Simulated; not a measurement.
# Li3TaB4: what a guessed cell relaxes into, part 2 of 2

Aim: relax a trial structure of Li3TaB4 and see where it ends.

DFT PBE, scalar-relativistic, plane waves, PAW. Earlier steps stand in the parts before.

### 4 Final relaxation

The end of the coarse run is made exact in the group found at a tolerance of 0.06 Å and reduced to its primitive cell.

Contents of input.yaml:

```yaml
crystal:
  lattice:
    - [-2.6831788768, 2.6831788768, 2.6831788768]
    - [2.6831788768, -2.6831788768, 2.6831788768]
    - [2.6831788768, 2.6831788768, -2.6831788768]
  atoms:
    - { symbol: Li, position: [0.0, 0.5, 0.5] }
    - { symbol: Li, position: [0.5, 0.5, 0.0] }
    - { symbol: Li, position: [0.5, 0.0, 0.5] }
    - { symbol: Ta, position: [0.0, 0.0, 0.0] }
    - { symbol: B, position: [0.0, 0.0, 0.5] }
    - { symbol: B, position: [0.5, 0.0, 0.0] }
    - { symbol: B, position: [0.0, 0.5, 0.0] }
    - { symbol: B, position: [0.5, 0.5, 0.5] }
basis:
  ecutwfc: 420
kpoints:
  mp_grid: { grid: [10, 10, 10] }
hamiltonian:
  xc: pbe
scf:
  occupations: { method: gaussian, width: 0.1 }
output:
  forces: true
  stress: true
  eigenvalues: true
  write_density: true
  write_potential: true
  elf: true
  volumetric_format: npy
relax:
  adjacent_minimum: "off"
  f_tol: 0.01
  max_steps: 80
  cell: { stress_tol: 0.05 }
```

Launch:

```
$ dft run input.yaml --threads 1 --pin off --max-ram 2048MiB --backend cpu --events-out ev --progress --plain --runs-dir out
```

Standard output, cut to the lines that bear on the results:

```text
Warning: RAYON_NUM_THREADS=1 ignored (pool sized by the plan → 1); use --threads N
[...]
Pseudopotentials: kind: paw
Pseudopotential: Li, paw, valence charge 3, recommended cutoff 420 eV (normal), Li.paw
Pseudopotential: Ta, paw, valence charge 13, recommended cutoff 420 eV (normal), Ta.paw
Pseudopotential: B, paw, valence charge 3, recommended cutoff 420 eV (normal), B.paw
Functional definition: PBE
[...]
Crystal: 8 atoms, lattice volume = 77.270 Å³
Basis set: ecut = 420 eV, 1505 PW (Γ), exchange–correlation on 64×64×64 points (8 copies of the dense FFT grid, shifted against one another)
Bands: 25, of which v1, the nominal top of the filled ones, is band 17 counted from 1 (16 counted from 0)
Symmetry: 48 space group operations
Space group: Im-3m (ITA 229), of the structure as read, at distance tolerance 4.3e-5 Å
k-points: 47 of 1000
[...]
  P = ⅓ Tr σ = 0.0171 GPa (0.171 kbar)
--- Band table (eV; the first three rows and the last of 47) ---
[... band rows left out ...]
[...]
--- Relaxed structure (2 steps of the walk, 2 accepted, 1 SCFs on fresh bases) ---
  F+E_penalty+E_count = -11166.93092725 eV   max|allowed force component| = 5.280e-30 eV/Å   (the final SCF, on the basis selected at the relaxed cell)
  cell:  # Å, volume = 77.4858 Å³
    - [-2.6856785131735013, 2.6856785131735013, 2.6856785131735013]
    - [2.6856785131735013, -2.6856785131735013, 2.6856785131735013]
    - [2.6856785131735013, 2.6856785131735013, -2.6856785131735013]
  atoms:
    - { symbol: Li, position: [1.6786063669793505e-35, 0.5, 0.5] }
    - { symbol: Li, position: [0.5, 0.5, 1.7809477648877388e-35] }
    - { symbol: Li, position: [0.5, 1.869122329586823e-35, 0.5] }
    - { symbol: Ta, position: [7.126388381597695e-37, -2.1028687027665333e-36, -2.8388727487348197e-36] }
    - { symbol: B, position: [0.0, 0.0, 0.5] }
    - { symbol: B, position: [0.5, 0.0, 0.0] }
    - { symbol: B, position: [0.0, 0.5, 0.0] }
    - { symbol: B, position: [0.5, 0.5, 0.5] }
```

Wall time 19 s (1 thread of AMD EPYC 7R43 (Zen 3), shared host); peak memory 0.46 GiB.

Relaxation path:

```csv
step,energy from step 1 (eV/cell),largest force component (eV/Å),pressure (GPa),volume (Å³)
1,0.0000,0.0000,0.39,77.27
2,-0.0001,0.0000,0.01,77.49
3,-0.0003,0.0000,0.02,77.49
```

Step 1 is the start. Step 3 repeats the geometry before it on a plane-wave basis chosen anew for that cell, so its energy need not be comparable with the rows above.

Lengths and angles in the start's conventional setting:

|  | before | after | change |
| --- | --- | --- | --- |
| a (Å) | 5.366 | 5.371 | +0.1 % |
| b (Å) | 5.366 | 5.371 | +0.1 % |
| c (Å) | 5.366 | 5.371 | +0.1 % |
| volume (Å³/atom) | 9.66 | 9.69 | +0.3 % |
| shortest distance (Å) | 2.324 | 2.326 | +0.1 % |
| space group (0.01 Å) | Im-3m | Im-3m | same |

The run keeps the 48 symmetry operations of the start, so it could not have lowered the symmetry.

The maps below are laid out on this run's own conventional cell (a, b, c = 5.371, 5.371, 5.371 Å).

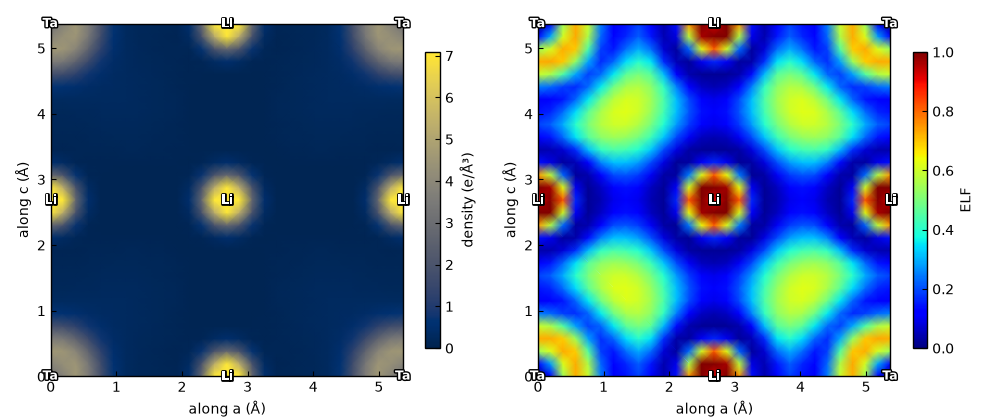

Density (left) and ELF (right) in a lattice plane of the grid's cell (edges 5.37 and 5.37 Å, at 0.000 of the third edge), which holds Li and Ta. Only atoms in the plane are labelled; the density scale stops at 7.09 e/Å³. Both are smooth fields of the valence electrons: close to the nuclei they are not physical.

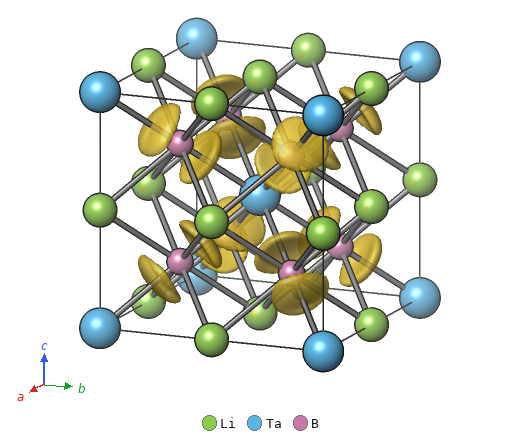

Surface of ELF = 0.77, drawn in one cell.

Maxima of ELF outside the ion cores: 0.83 in the shell around B, 0.7 Å from B.

### 5 The same system, input altered

Contents of input.yaml:

```yaml
crystal:
  lattice:
    - [-2.6856785132, 2.6856785132, 2.6856785132]
    - [2.6856785132, -2.6856785132, 2.6856785132]
    - [2.6856785132, 2.6856785132, -2.6856785132]
  atoms:
    - { symbol: Li, position: [0.0, 0.5, 0.5] }
    - { symbol: Li, position: [0.5, 0.5, 0.0] }
    - { symbol: Li, position: [0.5, 0.0, 0.5] }
    - { symbol: Ta, position: [0.0, 0.0, 0.0] }
    - { symbol: B, position: [0.0, 0.0, 0.5] }
    - { symbol: B, position: [0.5, 0.0, 0.0] }
    - { symbol: B, position: [0.0, 0.5, 0.0] }
    - { symbol: B, position: [0.5, 0.5, 0.5] }
basis:
  ecutwfc: 420
kpoints:
  mp_grid: { grid: [10, 10, 10] }
hamiltonian:
  xc: pbe
  hubbard: { sites: [{ species: Ta, l: d, u_eff: 40.0 }] }
scf:
  occupations: { method: gaussian, width: 0.1 }
  max_iter: 75
output:
  forces: true
  eigenvalues: true
  stress: true
```

Launch:

```
$ dft run input.yaml --threads 1 --pin off --max-ram 2048MiB --backend cpu --events-out ev --progress --plain --runs-dir out
```

Standard output, cut to the lines that bear on the results:

```text
Warning: RAYON_NUM_THREADS=1 ignored (pool sized by the plan → 1); use --threads N
Li: projections on atomic orbitals take those of the free atom 1s2 2s1, of charge +0.00 (hamiltonian.pseudopotentials.projection_atoms); the dataset's partial waves leave at most 8.9e-11 of an orbital's norm unspanned inside its sphere
Ta: projections on atomic orbitals take those of the free atom [Kr 4d10 4f14] 5s2 5p6 5d3 6s2, of charge +0.00 (hamiltonian.pseudopotentials.projection_atoms); the dataset's partial waves leave at most 6.0e-5 of an orbital's norm unspanned inside its sphere
B: projections on atomic orbitals take those of the free atom [He] 2s2 2p1, of charge +0.00 (hamiltonian.pseudopotentials.projection_atoms); the dataset's partial waves leave at most 3.0e-9 of an orbital's norm unspanned inside its sphere
[...]
[... 1 set-up line as earlier in the session ...]
[...]
SCF converged after 10 iterations
Free energy (F): -11127.823168 eV
[...]
E sigma→0 (E₀):  -11127.816269 eV
Entropy (-TS):   -0.013797 eV (-1.725 meV/atom)
Fermi energy:    11.823822 eV
[...]
--- Forces (eV/Å), atoms counted from 1 ---
  atom   1  Li    -0.00000000    -0.00000000    -0.00000000
  atom   2  Li     0.00000000    -0.00000000     0.00000000
  atom   3  Li     0.00000000    -0.00000000    -0.00000000
  atom   4  Ta    -0.00000000     0.00000000    -0.00000000
  atom   5  B      0.00000000     0.00000000    -0.00000000
  atom   6  B      0.00000000    -0.00000000    -0.00000000
  atom   7  B      0.00000000    -0.00000000     0.00000000
  atom   8  B      0.00000000    -0.00000000    -0.00000000
[...]
--- Stress (GPa, compression-positive) ---
       53.892863      -0.000000      -0.000000
        0.000000      53.892863       0.000000
        0.000000       0.000000      53.892863
  P = ⅓ Tr σ = 53.8929 GPa (538.929 kbar)
--- Band table (eV; the first three rows and the last of 47) ---
[... band rows left out ...]
[...]
Occupation matrices written to <dir>
```

Wall time 15 s (1 thread of AMD EPYC 7R43 (Zen 3), shared host); peak memory 0.5 GiB.

### 6 A look at that input

This run ends as converged, with warnings (filled band counts differ across k points). It gives a pressure of 54 GPa, far from the sound run.

In the input, hamiltonian.hubbard.sites is [{species: Ta, l: d, u_eff: 40.0}]. The U is far outside the few eV that correlated shells need; it reshapes the shell's occupations.

The way back: delete hamiltonian.hubbard.sites.

| run | ending | energy change | pressure (GPa) | gap (eV) | force (eV/Å) | cycles | time |
| --- | --- | --- | --- | --- | --- | --- | --- |
| step 4 | converged | 0 | 0.0 | 0.00 | 0.00 | - | 19 s |
| altered | converged | +4.89 eV/atom (U changed: no physical gain or loss) | 53.9 | 0.00 | 0.00 | 10 | 15 s |

Changing the Hubbard U moves the energy by +4.89 eV/atom, and the pressure goes from 0.0 to 53.9 GPa. The U term adds an energy of its own, so the shift says nothing about which run is better.

### 7 What came out

The summary covers parts 1 to 2. Changes of volume or cell count from the first structure of part 1.

| quantity | value |
| --- | --- |
| symmetry at the end (tolerance 0.05 Å) | space group Im-3m (No. 229) |
| conventional cell | a = 5.371 Å, b = 5.371 Å, c = 5.371 Å, α = 90.00°, β = 90.00°, γ = 90.00° |
| volume | 9.69 Å³/atom |
| energy over the elements | +0.38 eV/atom |
| gap on the mesh | none (metal) |

The symmetry goes from space group I-43m (No. 217) to space group Im-3m (No. 229), and the volume per atom shrinks by 10.5 % from the first guess. The formation energy is positive, so the separate elements lie lower. No finished test with a distortion of lower symmetry is shown, so the end may be a saddle point. Spin-orbit coupling is left out for Ta. Where forces pass 15 eV/Å atoms stand far too close, the PAW spheres overlap strongly and those numbers are rough.
